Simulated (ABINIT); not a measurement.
# TlBr (Pm-3m): a self-consistent loop beyond G0W0, cycle by cycle

Wanted: G0W0 and self-consistent gaps of TlBr (Pm-3m), with the cost of the cycles.

Program: ABINIT 10.8.3. Level of theory: PBE and many-body steps on it, plane waves. Results are calculated unless marked as measured.

### Step 1. The structure

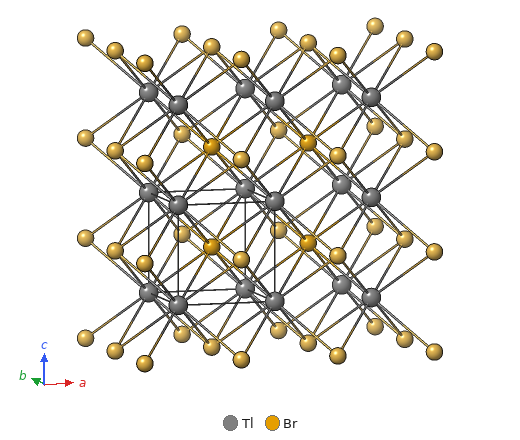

The starting structure, seen slightly off an axis (thallium grey, bromine orange). 2×1×2 cells are drawn. Some periodic images of atoms are drawn too.

The cell and positions come from the Crystallography Open Database and are kept as given unless a step says otherwise. Spin-orbit coupling is left out unless a step names it.

### Step 2. Empty states on the mesh, 4×4×4 mesh, 192 bands

This step: ABINIT 10.8.3; DFT, PBE, plane waves, norm-conserving pseudopotentials.

The sums over transitions need many empty states on a uniform mesh; this step solves for them.

run.abi reads:

```
acell 3*1.0 Angstrom
rprim 
  3.980000000000 0.000000000000 0.000000000000
  0.000000000000 3.980000000000 0.000000000000
  0.000000000000 0.000000000000 3.980000000000
ntypat 2
znucl 81 35
natom 2
typat 1 2
xred 
  0.000000000000 0.000000000000 0.000000000000
  0.500000000000 0.500000000000 0.500000000000
pp_dirpath "pseudos"
pseudos "Tl.upf, Br.upf"
ecut 34
ngkpt 4 4 4
nshiftk 1
shiftk 0 0 0
kptopt 1
chksymbreak 0
irdden 1
istwfk *1
nband 192
prtvol 0
optdriver 6
gwr_task "HDIAGO"
paral_kgb 0
occopt 1
indata_prefix "in"
outdata_prefix "out"
tmpdata_prefix "tmp"
```

Started as:

```sh
$ OMP_NUM_THREADS=1 mpirun -n 8 abinit run.abi > log
```

The program printed:

```text
.Version 10.8.3 of ABINIT. v10.8.2 released Aug 2026.

 Symmetries : space group Pm -3 m (#221); Bravais cP (primitive cubic)
[... echo of the input left out ...]
== DATASET  1 ==================================================================
-   mpi_nproc: 8, omp_nthreads: 1 (-1 if OMP is not activated)

--- !DatasetInfo
iteration_state: {dtset: 1, }
dimensions: {natom: 2, nkpt: 10, mband: 192, nsppol: 1, nspinor: 1, nspden: 1, mpw: 4068, }
cutoff_energies: {ecut:  34.0, pawecutdg:  -1.0, }
[...]
Direct band gap semiconductor
 Fundamental gap:     1.862 (eV)
   VBM:     3.826 (eV) at k: [ 5.0000E-01,  0.0000E+00,  0.0000E+00]
   CBM:     5.688 (eV) at k: [ 5.0000E-01,  0.0000E+00,  0.0000E+00]
 Direct gap:         1.862 (eV) at k: [ 5.0000E-01,  0.0000E+00,  0.0000E+00]

== END DATASET(S) ==============================================================
================================================================================

 -outvars: echo values of variables after computation  --------
           etotal      0.0000000000E+00
            nband         192
             nkpt          10
          spgroup         221
 [... the other variables as echoed above ...]

 Calculation completed.
```

It took 1.7 min on 8 MPI ranks of Intel Xeon Platinum 8259CL at 2.50GHz (Skylake/Cascade Lake), shared host; peak memory 7.5 GiB.

This step gave:

| Item | Value |
| --- | --- |
| gap | 1.862 eV |
| k of the valence top | 0.5, 0, 0 |
| k of the conduction bottom | 0.5, 0, 0 |
| least direct gap | 1.862 eV |
| k points computed | 10 |
| lowest point of the top converged band, above the valence top | 101.0190 eV |

On this mesh the gap is 1.862 eV.

The density comes from a self-consistent run that is not shown.

### Step 3. Screening, 4×4×4 mesh, 184 bands, screening to 163.3 eV

The RPA dielectric matrix is built and inverted for each q.

This step: RPA screening on PBE, plane waves, norm-conserving pseudopotentials.

run.abi, as its differences from that of step 2:

```diff
@@ -20,10 +20,11 @@
 chksymbreak 0
-irdden 1
 istwfk *1
-nband 192
-prtvol 0
-optdriver 6
-gwr_task "HDIAGO"
-paral_kgb 0
 occopt 1
+irdwfk 1
+optdriver 3
+nband 184
+ecuteps 6
+inclvkb 2
+awtr 1
+symchi 1
 indata_prefix "in"
```

The program printed:

```text
.Version 10.8.3 of ABINIT. v10.8.2 released Aug 2026.

 Symmetries : space group Pm -3 m (#221); Bravais cP (primitive cubic)
[... echo of the input left out ...]
== DATASET  1 ==================================================================
-   mpi_nproc: 8, omp_nthreads: 1 (-1 if OMP is not activated)

--- !DatasetInfo
iteration_state: {dtset: 1, }
dimensions: {natom: 2, nkpt: 10, mband: 184, nsppol: 1, nspinor: 1, nspden: 1, mpw: 4068, }
cutoff_energies: {ecut:  34.0, pawecutdg:  -1.0, }
electrons: {nelect:   3.80000000E+01, charge:   0.00000000E+00, occopt:   1.00000000E+00, tsmear:   1.00000000E-02, }

 SCREENING: Calculation of the susceptibility and dielectric matrices

 Based on a program developped by R.W. Godby, V. Olevano, G. Onida, and L. Reining.
 Incorporated in ABINIT by V. Olevano, G.-M. Rignanese, and M. Torrent.
.Using double precision arithmetic ; gwpc =  8

[... cell and pseudopotentials left out ...]
--------------------------------------------------------------------------------

 ==== K-mesh for the wavefunctions ====
 Number of points in the irreducible wedge :    10
[... list of points left out ...]
 Together with 48 symmetry operations and time-reversal symmetry
 yields    64 points in the full Brillouin Zone.

 ==== Q-mesh for the screening function ====
 Number of points in the irreducible wedge :    10
[... list of points left out ...]
 Together with 48 symmetry operations and time-reversal symmetry
 yields    64 points in the full Brillouin Zone.

 setmesh: FFT mesh size selected  =    27x   27x   27
          total number of points  =        19683

 vcoul_init : cutoff-mode = AUXILIARY_FUNCTION
 q-points for optical limit:   1
     1)      0.000010    0.000020    0.000030

- screening: taking advantage of time-reversal symmetry
- Maximum band index for partially occupied states nbvw = 19
- Remaining bands to be divided among processors   nbcw = 165
- Number of bands treated by each node ~20

 Number of electrons calculated from density =   38.0000; Expected =   38.0000
 average of density, n =  0.089318
 r_s =    1.3878
 omega_plasma =   28.8287 [eV]

 calculating chi0 at frequencies [eV] :
  1    0.000000E+00    0.000000E+00
  2    0.000000E+00    2.882866E+01

--------------------------------------------------------------------------------
  q-point number  1        q = ( 0.000000, 0.000000, 0.000000) [r.l.u.]
--------------------------------------------------------------------------------
[... chi0 elements left out ...]
 For q-point:  0.000010 0.000020 0.000030
  dielectric constant =   6.5233
  dielectric constant without local fields =   7.5475

  Average fulfillment of the sum rule on Im[epsilon] for q-point    1 :     77.94  [%]
[... wings left out ...]
  q-point number  2        q = ( 0.250000, 0.000000, 0.000000) [r.l.u.]
--------------------------------------------------------------------------------
[... chi0 elements left out ...]
  Average fulfillment of the sum rule on Im[epsilon] for q-point    2 :     89.58  [%]

 [... 8 further q-points ...]
```

The job ended after 86 s (8 MPI ranks; peak memory 2 GiB).

Numbers from this step:

- ε∞ with local fields, on this mesh, along the program's q direction: 6.523
- the same without local fields: 7.548
- plasma frequency: 28.83 eV
- plane waves in the screening matrix: 305

Local fields lower ε∞ by 14 %. On a Γ-centred mesh this coarse the value itself is usually too large, while a short band sum pulls it down.

### Step 4. G0W0

The self-energy is evaluated for the states that the input lists, and the levels follow from it, in one-shot runs by the linearised quasiparticle equation.

This step: G0W0 on PBE, plane waves, norm-conserving pseudopotentials.

run.abi, as its differences from that of step 3:

```diff
@@ -23,8 +23,17 @@
 irdwfk 1
-optdriver 3
+optdriver 4
 nband 184
+gwcalctyp 0
+ecutsigx 34
+symsigma 1
+nkptgw 2
+kptgw 
+  0.5000000000 0.0000000000 0.0000000000
+  0.0000000000 0.0000000000 0.0000000000
+bdgw 
+  17 22
+  17 21
 ecuteps 6
-inclvkb 2
-awtr 1
-symchi 1
+irdscr 1
+ppmodel 1
 indata_prefix "in"
```

The program printed:

```text
.Version 10.8.3 of ABINIT. v10.8.2 released Aug 2026.

 Symmetries : space group Pm -3 m (#221); Bravais cP (primitive cubic)
[... echo of the input left out ...]
== DATASET  1 ==================================================================
-   mpi_nproc: 8, omp_nthreads: 1 (-1 if OMP is not activated)

--- !DatasetInfo
iteration_state: {dtset: 1, }
dimensions: {natom: 2, nkpt: 10, mband: 184, nsppol: 1, nspinor: 1, nspden: 1, mpw: 4068, }
cutoff_energies: {ecut:  34.0, pawecutdg:  -1.0, }
electrons: {nelect:   3.80000000E+01, charge:   0.00000000E+00, occopt:   1.00000000E+00, tsmear:   1.00000000E-02, }

 SIGMA: Calculation of the GW corrections

 Based on a program developped by R.W. Godby, V. Olevano, G. Onida, and L. Reining.
 Incorporated in ABINIT by V. Olevano, G.-M. Rignanese, and M. Torrent.
.Using double precision arithmetic ; gwpc =  8

[... cell and pseudopotentials left out ...]
--------------------------------------------------------------------------------

 ==== K-mesh for the wavefunctions ====
 Number of points in the irreducible wedge :    10
[... list of points left out ...]
 Together with 48 symmetry operations and time-reversal symmetry
 yields    64 points in the full Brillouin Zone.

 ==== Q-mesh for screening function ====
 Number of points in the irreducible wedge :    10
[... list of points left out ...]
 Together with 48 symmetry operations and time-reversal symmetry
 yields    64 points in the full Brillouin Zone.

 vcoul_init : cutoff-mode = AUXILIARY_FUNCTION
 q-points for optical limit:   1
     1)      0.000010    0.000020    0.000030
 setmesh: FFT mesh size selected  =    40x   40x   40
          total number of points  =        64000

 Number of electrons calculated from density =   38.0000; Expected =   38.0000
 average of density, n =  0.089318
 r_s =    1.3878
 omega_plasma =   28.8287 [eV]

 === KS Band Gaps ===
  >>>> For spin  1
   Minimum direct gap =   1.8625 [eV], located at k-point      :   0.5000  0.0000  0.0000
   Fundamental gap    =   1.8625 [eV], Top of valence bands at :   0.5000  0.0000  0.0000
                                       Bottom of conduction at :   0.5000  0.0000  0.0000
 SIGMA fundamental parameters:
 PLASMON POLE MODEL  1
 number of plane-waves for SigmaX                 3959
 number of plane-waves for SigmaC and W            305
 number of plane-waves for wavefunctions          3959
 number of bands                                   184
 number of independent spin polarizations            1
 number of spinorial components                      1
 number of k-points in IBZ                          10
 number of q-points in IBZ                          10
 number of symmetry operations                      48
 number of k-points in BZ                           64
 number of q-points in BZ                           64
 number of frequencies for dSigma/dE                 9
 frequency step for dSigma/dE [eV]                0.25
 number of omega for Sigma on real axis              0
 max omega for Sigma on real axis  [eV]           0.00
 zcut for avoiding poles [eV]                     0.10

 EPSILON^-1 parameters (SCR file):
 dimension of the eps^-1 matrix on file            305
 dimension of the eps^-1 matrix used               305
 number of plane-waves for wavefunctions          3959
 number of bands                                   184
 number of q-points in IBZ                          10
 number of frequencies                               2
 number of real frequencies                          1
 number of imag frequencies                          1

 matrix elements of self-energy operator (all in [eV])

 Perturbative Calculation

--- !SelfEnergy_ee
iteration_state: {dtset: 1, }
kpoint     : [   0.500,    0.000,    0.000, ]
spin       : 1
KS_gap     :    1.862
QP_gap     :    3.462
Delta_QP_KS:    1.600
data: !SigmaeeData |
     Band     E0 <VxcDFT>   SigX SigC(E0)      Z dSigC/dE  Sig(E)    E-E0       E
       17   3.024 -14.779 -19.802   2.681   0.795  -0.258 -16.641  -1.862   1.162
       18   3.024 -14.779 -19.802   2.681   0.795  -0.258 -16.641  -1.862   1.162
       19   3.826 -14.940 -18.381   1.548   0.807  -0.239 -16.469  -1.529   2.297
       20   5.688  -9.447  -6.169  -3.194   0.832  -0.202  -9.377   0.071   5.759
       21   9.598 -10.016  -5.523  -3.901   0.825  -0.213  -9.528   0.488  10.086
       22   9.598 -10.016  -5.523  -3.901   0.825  -0.213  -9.528   0.488  10.086

--- !SelfEnergy_ee
iteration_state: {dtset: 1, }
kpoint     : [   0.000,    0.000,    0.000, ]
spin       : 1
KS_gap     :    8.321
QP_gap     :   10.349
Delta_QP_KS:    2.028
data: !SigmaeeData |
     Band     E0 <VxcDFT>   SigX SigC(E0)      Z dSigC/dE  Sig(E)    E-E0       E
       17   2.525 -13.885 -18.874   2.698   0.794  -0.260 -15.703  -1.818   0.707
       18   2.525 -13.885 -18.874   2.698   0.794  -0.260 -15.703  -1.818   0.707
       19   2.525 -13.885 -18.874   2.698   0.794  -0.260 -15.703  -1.818   0.707
       20  10.846  -8.544  -4.214  -4.076   0.826  -0.210  -8.334   0.210  11.056
       21  10.846  -8.544  -4.214  -4.076   0.826  -0.210  -8.334   0.210  11.056

== END DATASET(S) ==============================================================
================================================================================

 -outvars: echo values of variables after computation  --------
           etotal      0.0000000000E+00
            nband         184
             nkpt          10
          spgroup         221
 [... the other variables as echoed above ...]

 Calculation completed.
```

It took 24 s on 8 MPI ranks; peak memory 1.9 GiB.

Numbers from this step:

| Quantity | Value |
| --- | --- |
| G0W0 gap on the points computed | 3.462 eV |
| starting gap on the mesh | 1.862 eV |
| k of the valence top | 0.5, 0, 0 |
| k of the conduction bottom | 0.5, 0, 0 |
| Z at the valence top | 0.807 |
| Z at the conduction bottom | 0.832 |
| least direct G0W0 gap on the computed points | 3.462 eV |

The gap on the mesh goes from 1.86 eV to 3.46 eV, a correction of +1.60 eV.

### Step 5. evGW0, cycle 1

This step: evGW0 on PBE, plane waves, norm-conserving pseudopotentials.

run.abi, as its differences from that of step 4:

```diff
@@ -25,12 +25,28 @@
 nband 184
-gwcalctyp 0
+gwcalctyp 10
 ecutsigx 34
 symsigma 1
-nkptgw 2
+nkptgw 10
 kptgw 
+  0.0000000000 0.0000000000 0.0000000000
+  0.2500000000 0.0000000000 0.0000000000
   0.5000000000 0.0000000000 0.0000000000
-  0.0000000000 0.0000000000 0.0000000000
+  0.2500000000 0.2500000000 0.0000000000
+  0.5000000000 0.2500000000 0.0000000000
+  0.5000000000 0.5000000000 0.0000000000
+  0.2500000000 0.2500000000 0.2500000000
+  0.5000000000 0.2500000000 0.2500000000
+  0.5000000000 0.5000000000 0.2500000000
+  0.5000000000 0.5000000000 0.5000000000
 bdgw 
-  17 22
-  17 21
+  16 37
+  16 37
+  16 37
+  16 37
+  16 37
+  16 37
+  16 37
+  16 37
+  16 37
+  16 37
 ecuteps 6
```

The program printed:

```text
.Version 10.8.3 of ABINIT. v10.8.2 released Aug 2026.

 Symmetries : space group Pm -3 m (#221); Bravais cP (primitive cubic)
[... echo of the input left out ...]
== DATASET  1 ==================================================================
-   mpi_nproc: 8, omp_nthreads: 1 (-1 if OMP is not activated)

--- !DatasetInfo
iteration_state: {dtset: 1, }
dimensions: {natom: 2, nkpt: 10, mband: 184, nsppol: 1, nspinor: 1, nspden: 1, mpw: 4068, }
cutoff_energies: {ecut:  34.0, pawecutdg:  -1.0, }
electrons: {nelect:   3.80000000E+01, charge:   0.00000000E+00, occopt:   1.00000000E+00, tsmear:   1.00000000E-02, }

 SIGMA: Calculation of the GW corrections

 Based on a program developped by R.W. Godby, V. Olevano, G. Onida, and L. Reining.
 Incorporated in ABINIT by V. Olevano, G.-M. Rignanese, and M. Torrent.
.Using double precision arithmetic ; gwpc =  8

[... cell and pseudopotentials left out ...]
--------------------------------------------------------------------------------

 ==== K-mesh for the wavefunctions ====
 Number of points in the irreducible wedge :    10
[... list of points left out ...]
 Together with 48 symmetry operations and time-reversal symmetry
 yields    64 points in the full Brillouin Zone.

 ==== Q-mesh for screening function ====
 Number of points in the irreducible wedge :    10
[... list of points left out ...]
 Together with 48 symmetry operations and time-reversal symmetry
 yields    64 points in the full Brillouin Zone.

 vcoul_init : cutoff-mode = AUXILIARY_FUNCTION
 q-points for optical limit:   1
     1)      0.000010    0.000020    0.000030
 setmesh: FFT mesh size selected  =    40x   40x   40
          total number of points  =        64000

 Number of electrons calculated from density =   38.0000; Expected =   38.0000
[...]
spin       : 1
KS_gap     :    4.804
QP_gap     :    6.720
Delta_QP_KS:    1.916
data: !SigmaeeData |
     Band     E_DFT   <VxcDFT>   E(N-1)  <Hhartree>   SigX  SigC[E(N-1)]    Z     dSigC/dE  Sig[E(N)]  DeltaE  E(N)_pert E(N)_diago
[...]
--- !SelfEnergy_ee
iteration_state: {dtset: 1, }
kpoint     : [   0.500,    0.500,    0.500, ]
spin       : 1
KS_gap     :    4.067
QP_gap     :    6.060
Delta_QP_KS:    1.993
data: !SigmaeeData |
     Band     E_DFT   <VxcDFT>   E(N-1)  <Hhartree>   SigX  SigC[E(N-1)]    Z     dSigC/dE  Sig[E(N)]  DeltaE  E(N)_pert E(N)_diago
[...]
36    25.400    -8.089    25.400    33.489    -2.258    -5.710     0.749    -0.336    -7.998     0.091    25.491    25.521
       37    25.400    -8.089    25.400    33.489    -2.258    -5.710     0.749    -0.336    -7.998     0.091    25.491    25.521

 New Fermi energy :        1.415927E-01 Ha ,    3.852932E+00 eV

 === QP Band Gaps ===
  >>>> For spin  1
   Minimum direct gap =   3.8414 [eV], located at k-point      :   0.5000  0.0000  0.0000
   Fundamental gap    =   3.8414 [eV], Top of valence bands at :   0.5000  0.0000  0.0000
                                       Bottom of conduction at :   0.5000  0.0000  0.0000

 writing QP data on file : out_QPS

 Convergence of QP corrections
 >>>>> For spin  1 <<<<<
.  kptgw no:  1; Maximum DeltaE = (   0.000   0.000) for band index:  2
.  kptgw no:  2; Maximum DeltaE = (   0.424  -0.000) for band index:  2
.  kptgw no:  3; Maximum DeltaE = (   0.308  -0.000) for band index:  2
[...]
.  kptgw no:  9; Maximum DeltaE = (   0.171  -0.003) for band index:  4
.  kptgw no: 10; Maximum DeltaE = (   0.726  -0.004) for band index:  4

== END DATASET(S) ==============================================================
================================================================================

 -outvars: echo values of variables after computation  --------
           etotal      0.0000000000E+00
            nband         184
             nkpt          10
          spgroup         221
 [... the other variables as echoed above ...]

 Calculation completed.
```

The job ended after 11 min (8 MPI ranks; peak memory 3.7 GiB; 84 min of CPU time).

Numbers from this step:

| Quantity | Value |
| --- | --- |
| quasiparticle gap on the mesh | 3.842 eV |
| gap of the density functional on the mesh | 1.862 eV |
| k of the valence top | 0.5, 0, 0 |
| k of the conduction bottom | 0.5, 0, 0 |
| Z at the valence top | 0.807 |
| Z at the conduction bottom | 0.832 |
| least direct quasiparticle gap on the computed points | 3.842 eV |

Against G0W0 in ABINIT (4×4×4 mesh, 184 bands, screening to 163.3 eV, Godby-Needs plasmon pole), the gap moves by +0.380 eV. This first cycle still uses the starting levels; it takes the full correction, at all points of the mesh, and its linearised value is 3.462 eV.

### Step 6. evGW0, cycle 2

The corrected levels of the last cycle go back in.

run.abi, as its differences from that of step 5:

```diff
@@ -54,2 +54,3 @@
 ppmodel 1
+irdqps 1
 indata_prefix "in"
```

The program printed:

```text
.Version 10.8.3 of ABINIT. v10.8.2 released Aug 2026.

 Symmetries : space group Pm -3 m (#221); Bravais cP (primitive cubic)
[... echo of the input left out ...]
== DATASET  1 ==================================================================
-   mpi_nproc: 8, omp_nthreads: 1 (-1 if OMP is not activated)

--- !DatasetInfo
iteration_state: {dtset: 1, }
dimensions: {natom: 2, nkpt: 10, mband: 184, nsppol: 1, nspinor: 1, nspden: 1, mpw: 4068, }
cutoff_energies: {ecut:  34.0, pawecutdg:  -1.0, }
[...]
.  kptgw no:  3; Maximum DeltaE = (  -0.027   0.001) for band index:  2
[...]
.  kptgw no:  9; Maximum DeltaE = (   0.035  -0.011) for band index: 15
.  kptgw no: 10; Maximum DeltaE = (  -0.021   0.001) for band index: 12

== END DATASET(S) ==============================================================
================================================================================

 -outvars: echo values of variables after computation  --------
           etotal      0.0000000000E+00
            nband         184
             nkpt          10
          spgroup         221
 [... the other variables as echoed above ...]

 Calculation completed.
```

It took 11 min on 8 MPI ranks; peak memory 3.7 GiB.

This step gave:

```yaml
quasiparticle_gap_on_the_mesh: 3.668 eV
gap_of_the_density_functional_on_the_mesh: 1.862 eV
k_of_the_valence_top: 0.5, 0, 0
k_of_the_conduction_bottom: 0.5, 0, 0
least_direct_quasiparticle_gap_on_the_computed_points: 3.668 eV
```

Against the cycle before, the gap moves by −0.174 eV.

(Continued in part 2 of 2.)

[Paths, hosts, dates, memory and timing lines, banners, echoed tables and standing remarks are left out of the program output.]

[Logs are printed without paths, hosts, clocks, repeated set-up lines and the standing remarks that a program may print on its own settings, such as how far it seeks lower states.]

[Runs of the session that timed out or met a known fault of the program may be left out.]

[Hosts, paths, dates, database ids (printed as entryN), source tags and the programs' standing remarks are cut or masked in the printed files.]

[G0W0 gaps are taken among the corrected bands and points alone; a level outside them can change the order at an edge.]

[Where the unnamed code stands beside ABINIT at settings called matched, ABINIT's density can come from a denser mesh and the files from another edition; pairs whose starting gaps differed by over 0.03 eV were left out, so agreement reads better than it is.]
